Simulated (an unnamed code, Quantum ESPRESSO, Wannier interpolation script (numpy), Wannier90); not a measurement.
# Spin Hall response of MgPd, part 2 of 3

How well does MgPd turn a charge current into a spin current?

Quantum ESPRESSO and Wannier90; PBE, plane waves, spinors with spin–orbit coupling; Wannier interpolation.

So far. Step 2 (The state with spin–orbit coupling): The run, held to time reversal, converged; its Fermi energy lies at 13.89 eV on this program's zero. Step 6 (A changed input): Every frozen state needs a function of its own, and at some k-point this window holds more states than there are functions. The top of the frozen window has to come down.

In doubt: a PseudoDojo file used here is known to give poor structures and forces, which bears on pressures, cells, forces and phonons.

## 7. Wannier90

Level of this step: PBE plane-wave DFT on spinors with spin-orbit coupling, PseudoDojo norm-conserving fully relativistic potentials; Wannier functions (Wannier90).

The subspace is chosen for smoothness across the zone with the frozen states kept; with no localisation steps the functions are the projections of the trial orbitals on that subspace.

Contents of w.win:

```
num_wann = 26
num_bands = 54
exclude_bands = 1-16
dis_win_max = 45.9
dis_froz_max = 16.89
dis_num_iter = 100
dis_conv_tol = 1e-7
dis_mix_ratio = 0.8
num_iter = 0
conv_tol = 1e-6
conv_window = 4
num_print_cycles = 50
guiding_centres = true
spinors = true
spn_formatted = true
write_u_matrices = true
begin projections
f=0.000000,0.000000,0.000000:s;p
f=0.500000,0.500000,0.500000:s;p;d
end projections
begin unit_cell_cart
ang
 3.16000000 0.00000000 0.00000000
 0.00000000 3.16000000 0.00000000
 0.00000000 0.00000000 3.16000000
end unit_cell_cart
begin atoms_frac
Mg 0.00000000 0.00000000 0.00000000
Pd 0.50000000 0.50000000 0.50000000
end atoms_frac
mp_grid = 4 4 4
begin kpoints
 0.0000000000 0.0000000000 0.0000000000
 0.0000000000 0.0000000000 0.2500000000
 0.0000000000 0.0000000000 0.5000000000
 ... (the rest of the uniform mesh)
end kpoints
```

The run is started by

```
> OMP_NUM_THREADS=1 mpirun -n 2 wannier90.x w > wannier90.out
```

The log of the run:

```text
[excerpt: banners, tables of k-points and intermediate centres left out]
                                    SYSTEM
                                    ------
                              Lattice Vectors (Ang)
                    a_1     3.160000   0.000000   0.000000
                    a_2     0.000000   3.160000   0.000000
                    a_3     0.000000   0.000000   3.160000
                   Unit Cell Volume:      31.55450  (Ang^3)
                        Reciprocal-Space Vectors (Ang^-1)
                    b_1     1.988350   0.000000   0.000000
                    b_2     0.000000   1.988350   0.000000
                    b_3     0.000000   0.000000   1.988350
 *----------------------------------------------------------------------------*
 |   Site       Fractional Coordinate          Cartesian Coordinate (Ang)     |
 +----------------------------------------------------------------------------+
 | mg   1   0.00000   0.00000   0.00000   |    0.00000   0.00000   0.00000    |
 | pd   1   0.50000   0.50000   0.50000   |    1.58000   1.58000   1.58000    |
 *----------------------------------------------------------------------------*
                                ------------
                                K-POINT GRID
                                ------------
             Grid size =  4 x  4 x  4      Total points =   64
 *---------------------------------- MAIN ------------------------------------*
 |  Number of Wannier Functions               :                26             |
 |  Number of Objective Wannier Functions     :                26             |
 |  Number of input Bloch states              :                54             |
[... cut ...]
 *------------------------------- WANNIERISE ---------------------------------*
[... further iterations ...]
 | Iter  Delta Spread     RMS Gradient      Spread (Ang^2)  |<-- CONV
 +--------------------------------------------------------------------+<-- CONV
 Initial State
      0     0.393E+02     0.0000000000       39.3440128692  <-- CONV
 Final State
  WF centre and spread    1  (  0.000000, -0.000000, -0.000000 )     1.80899123
  WF centre and spread    2  ( -0.000000,  0.000000,  0.000000 )     1.80899123
  WF centre and spread    3  (  0.000000,  0.000000,  0.000000 )     1.90498253
  WF centre and spread    4  (  0.000000, -0.000000, -0.000000 )     1.90498253
  WF centre and spread    5  ( -0.000000, -0.000000, -0.000000 )     1.90498296
  WF centre and spread    6  (  0.000000,  0.000000,  0.000000 )     1.90498296
  WF centre and spread    7  (  0.000000, -0.000000,  0.000000 )     1.90498296
  WF centre and spread    8  ( -0.000000,  0.000000, -0.000000 )     1.90498296
  WF centre and spread    9  (  1.580000,  1.580000,  1.580000 )     2.05590368
  WF centre and spread   10  (  1.580000,  1.580000,  1.580000 )     2.05590368
  WF centre and spread   11  (  1.580000,  1.580000,  1.580000 )     2.13097685
  WF centre and spread   12  (  1.580000,  1.580000,  1.580000 )     2.13097685
  WF centre and spread   13  (  1.580000,  1.580000,  1.580000 )     2.13098275
  WF centre and spread   14  (  1.580000,  1.580000,  1.580000 )     2.13098275
  WF centre and spread   15  (  1.580000,  1.580000,  1.580000 )     2.13098275
  WF centre and spread   16  (  1.580000,  1.580000,  1.580000 )     2.13098275
  WF centre and spread   17  (  1.580000,  1.580000,  1.580000 )     0.74538266
  WF centre and spread   18  (  1.580000,  1.580000,  1.580000 )     0.74538266
  WF centre and spread   19  (  1.580000,  1.580000,  1.580000 )     0.73615179
  WF centre and spread   20  (  1.580000,  1.580000,  1.580000 )     0.73615179
  WF centre and spread   21  (  1.580000,  1.580000,  1.580000 )     0.73615179
  WF centre and spread   22  (  1.580000,  1.580000,  1.580000 )     0.73615179
  WF centre and spread   23  (  1.580000,  1.580000,  1.580000 )     0.74538267
  WF centre and spread   24  (  1.580000,  1.580000,  1.580000 )     0.74538267
  WF centre and spread   25  (  1.580000,  1.580000,  1.580000 )     0.73615182
  WF centre and spread   26  (  1.580000,  1.580000,  1.580000 )     0.73615182
  Sum of centres and spreads ( 28.440000, 28.440000, 28.440000 )    39.34401287
         Spreads (Ang^2)       Omega I      =    23.261327029
        ================       Omega D      =     0.000105214
                               Omega OD     =    16.082580626
    Final Spread (Ang^2)       Omega Total  =    39.344012869
 Writing checkpoint file w.chk... done
 *---------------------------------------------------------------------------*
 |                               PLOTTING                                    |
 *---------------------------------------------------------------------------*
 All done: wannier90 exiting
```

The job ended (2 MPI ranks of Arm Neoverse V2, shared host).

Numbers from this step:

```yaml
gauge_invariant_spread: 23.26 Å²
diagonal_spread: 1.05e-4 Å²
off_diagonal_spread: 16.08 Å²
total_spread: 39.34 Å²
```

## 8. Check of the interpolation

Before any sum the model is held against the path.

Contents of w.win:

```
(the same file with)
geninterp = true
```

The run is started by

```
> OMP_NUM_THREADS=1 postw90.x w > geninterp.out
```

The log of the run:

```text
[excerpt: banners, tables of k-points and intermediate centres left out]
                                    SYSTEM
                                    ------
                              Lattice Vectors (Ang)
                    a_1     3.160000   0.000000   0.000000
                    a_2     0.000000   3.160000   0.000000
                    a_3     0.000000   0.000000   3.160000
                   Unit Cell Volume:      31.55450  (Ang^3)
                        Reciprocal-Space Vectors (Ang^-1)
                    b_1     1.988350   0.000000   0.000000
                    b_2     0.000000   1.988350   0.000000
                    b_3     0.000000   0.000000   1.988350
 *----------------------------------------------------------------------------*
 |   Site       Fractional Coordinate          Cartesian Coordinate (Ang)     |
 +----------------------------------------------------------------------------+
 | mg   1   0.00000   0.00000   0.00000   |    0.00000   0.00000   0.00000    |
 | pd   1   0.50000   0.50000   0.50000   |    1.58000   1.58000   1.58000    |
 *----------------------------------------------------------------------------*
 *-------------------------------- POSTW90 -----------------------------------*
 |  Number of Wannier Functions               :                26             |
 |  Number of electrons per state             :                 1             |
 |  Scissor shift applied to conduction bands :             0.000             |
 |  Number of valence bands                   :       not defined             |
 |  Fermi energy (eV)                         :             0.000             |
 |  Output verbosity (1=low, 5=high)          :                 1             |
 |  Timing Level (1=low, 5=high)              :                 1             |
[... cut ...]
 |  Global interpolation k-points defined     :                 F             |
 *----------------------------------------------------------------------------*
 *----------------------------------------------------------------------------*
 *------------------------Generic Band Interpolation--------------------------*
 |  Compute Properties at given k-points      :                 T             |
 |  Calculate band gradients                  :                 F             |
 |  Write data into a single file             :                 T             |
 *----------------------------------------------------------------------------*
 *---------------------------------- K-MESH ----------------------------------*
 +----------------------------------------------------------------------------+
 |                    Distance to Nearest-Neighbour Shells                    |
 |                    ------------------------------------                    |
 |          Shell             Distance (Ang^-1)          Multiplicity         |
 |          -----             -----------------          ------------         |
 +----------------------------------------------------------------------------+
 | The b-vectors are chosen automatically                                     |
 | The following shells are used:                       1                     |
 +----------------------------------------------------------------------------+
 |                        Shell   # Nearest-Neighbours                        |
 |                        -----   --------------------                        |
 |                          1               6                                 |
 +----------------------------------------------------------------------------+
 | Completeness relation is fully satisfied [Eq. (B1), PRB 56, 12847 (1997)]  |
 +----------------------------------------------------------------------------+
 |                  b_k Vectors (Ang^-1) and Weights (Ang^2)                  |
 |                  ----------------------------------------                  |
 |            No.         b_k(x)      b_k(y)      b_k(z)        w_b           |
 |            ---        --------------------------------     --------        |
 +----------------------------------------------------------------------------+
 |                           b_k Directions (Ang^-1)                          |
 |                           -----------------------                          |
 |            No.           x           y           z                         |
 |            ---        --------------------------------                     |
 +----------------------------------------------------------------------------+
 Reading restart information from file w.chk :
 written on   at 20:35:01 ... done
 *---------------------------------------------------------------------------*
 |                      Generic Band Interpolation routines                  |
 *---------------------------------------------------------------------------*
 |                                All done.                                  |
 *---------------------------------------------------------------------------*
 *===========================================================================*
 *===========================================================================*
 All done: postw90 exiting
```

Wannier model against the run's bands. The electronic bands at the labelled points (eV, zero at the Fermi level; # counts the bands kept):

| point | #7 | #8 | #9 | #10 | #11 | #12 | #13 | #14 |
| --- | --- | --- | --- | --- | --- | --- | --- | --- |
| Γ | -2.37 | -2.37 | -2.37 | -2.37 | -2.10 | -2.10 | 6.61 | 6.61 |
| X | -3.16 | -3.16 | -2.97 | -2.97 | -2.16 | -2.16 | -0.51 | -0.51 |
| M | -2.86 | -2.86 | -1.57 | -1.57 | -0.58 | -0.58 | -0.39 | -0.39 |
| Γ | -2.37 | -2.37 | -2.37 | -2.37 | -2.10 | -2.10 | 6.61 | 6.61 |
| R | -1.53 | -1.53 | -1.53 | -1.53 | 2.92 | 2.92 | 3.70 | 3.70 |
| X | -3.16 | -3.16 | -2.97 | -2.97 | -2.16 | -2.16 | -0.51 | -0.51 |

The same for DFT:

| point | #7 | #8 | #9 | #10 | #11 | #12 | #13 | #14 |
| --- | --- | --- | --- | --- | --- | --- | --- | --- |
| Γ | -2.37 | -2.37 | -2.37 | -2.37 | -2.10 | -2.10 | 6.61 | 6.61 |
| X | -3.16 | -3.16 | -2.97 | -2.97 | -2.16 | -2.16 | -0.51 | -0.51 |
| M | -2.86 | -2.86 | -1.57 | -1.57 | -0.58 | -0.58 | -0.39 | -0.39 |
| Γ | -2.37 | -2.37 | -2.37 | -2.37 | -2.10 | -2.10 | 6.61 | 6.61 |
| R | -1.53 | -1.53 | -1.53 | -1.53 | 2.92 | 2.92 | 3.37 | 3.37 |
| X | -3.16 | -3.16 | -2.97 | -2.97 | -2.16 | -2.16 | -0.51 | -0.51 |

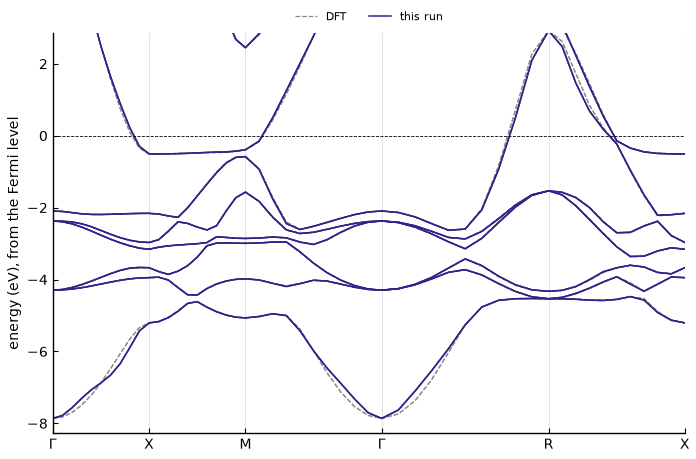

Electronic bands along the path; dashed: DFT.

Numbers from this step:

- miss along the path near the Fermi energy, r.m.s.: 0.0681 eV
- miss along the path near the Fermi energy, largest: 0.2635 eV

## 9. Sums over the zone

Now the model is summed over the zone. Several meshes show the convergence; the finer ones use the symmetry of the state to skip equivalent points.

A script takes Wannier90's subspace and gauge as they are, with no iterations of its own, and reads the exact spin matrices. Pairs of states closer than 0.02 eV are damped in the spin and orbital sums (the key broadening serves the optics alone). Meshes are rounded to multiples of the Wannier mesh, and the results are averaged over the point group, which imposes its zeros and equalities. 

Contents of berry.in:

```
seed = w
model = wannier90
reduce_mesh = true
fermi_energy = 13.89460
temperature = 300
threads = 2
electrons = 12
meshes = 32 32 32  68 68 68  100 100 100
outer_window = 5.83 45.9
frozen_window = 5.83 16.89
broadening = 0.2
```

The run is started by

```
> python berry.py berry.in
```

The log of the run:

```text
Wannier interpolation of Berry-phase quantities

 bands 54, functions 26, k-points 64 (4 4 4), neighbours 6
 states in the outer window: 46 to 48; frozen: 12 to 16
 subspace: Omega_I = 23.2613 A^2 [...]; least singular value of the projections 2.42e-01; [...]; share on the trial orbitals 0.9878
 total spread 39.3440 A^2
   n      centre (A)                     spread (A^2)
   1    0.0000    0.0000    0.0000     1.8090
   2    0.0000    0.0000    0.0000     1.8090
   3    0.0000    0.0000    0.0000     1.9050
   4    0.0000    0.0000    0.0000     1.9050
   5    0.0000    0.0000    0.0000     1.9050
   6    0.0000    0.0000    0.0000     1.9050
[...]
sums are averaged over 96 operations of the point group (48 with time reversal)
 Fermi level of the model for 12 electrons at 300 K: 13.7139 eV (-181 meV from the typed one)
 model ready after 4 s

 anomalous Hall conductivity at the Fermi level (S/cm)
   mesh            T = 0: yz          zx          xy    |  T: yz          zx          xy       seconds   points summed
   32   32   32          0.0         0.0         0.0  |         0.0         0.0         0.0      17.1     32768
   68   68   68          0.0         0.0         0.0  |         0.0         0.0         0.0       5.7     10560
  100  100  100          0.0         0.0         0.0  |         0.0         0.0         0.0      15.3     29120
 mesh 32 32 32: spin Hall z:xy x:yz y:zx      81.2      81.2      81.2; orbital     601.4     601.4     601.4; Nernst   0.000   0.000   0.000
 mesh 68 68 68: spin Hall z:xy x:yz y:zx     127.6     127.6     127.6; orbital     732.5     732.5     732.5; Nernst   0.000   0.000   0.000
 mesh 100 100 100: spin Hall z:xy x:yz y:zx     103.5     103.5     103.5; orbital     601.8     601.8     601.8; Nernst   0.000   0.000   0.000
 largest part removed by the averaging on the shifted mesh 32 32 32 (noise of model and mesh): ahc 0, shc 23, ohc 452

 at the Fermi level, T = 300 K: states below 12.000, density of states 0.795 /eV a cell
[...]
plasma energies xx yy zz (eV):    7.508    7.508    7.508
[...]
spin Hall conductivity ((hbar/e) S/cm); rows current, columns field
   x         0.0        0.0        0.0
             0.0        0.0      103.5
             0.0     -103.5        0.0
   y         0.0        0.0     -103.5
             0.0        0.0        0.0
           103.5        0.0        0.0
   z         0.0      103.5        0.0
          -103.5        0.0        0.0
             0.0        0.0        0.0
 orbital (atom-centred) Hall conductivity ((hbar/e) S/cm); rows current, columns field
   x         0.0        0.0        0.0
             0.0        0.0      601.8
             0.0     -601.8        0.0
   y         0.0        0.0     -601.8
             0.0        0.0        0.0
           601.8        0.0        0.0
   z         0.0      601.8        0.0
          -601.8        0.0        0.0
             0.0        0.0        0.0
[...]
done after 42 s
```

Elapsed: 42 s, on 2 threads; peak memory 0.21 GiB.

The model misses the run's bands near the Fermi energy by more than 50 meV r.m.s. or 400 meV, so its sums are not taken as properties.

This step gave:

| Property | Result |
| --- | --- |
| least singular value of the projections | 0.2421 |
| miss along the path near the Fermi energy, r.m.s. | 0.0681 eV |
| miss along the path near the Fermi energy, largest | 0.2635 eV |

(Part 2 of 3 ends here.)

[Logs and program files are shortened in this print: banners, set-up blocks, solver, clock and traceback lines can be left out without a mark of their own.]

[Logs are printed without paths, hosts, clocks, repeated set-up lines and the standing remarks that a program may print on its own settings, such as how far it seeks lower states.]

[Hosts, paths, dates, database ids (printed as entryN), source tags and the programs' standing remarks are cut or masked in the printed files.]

[Where a cell is said to come from a database of computed structures, the database is the Materials Project.]

[Lattice constants of own cells that a recipe calls measured were typed without a cited source.]

[This study's Quantum ESPRESSO runs used version 7.5.]
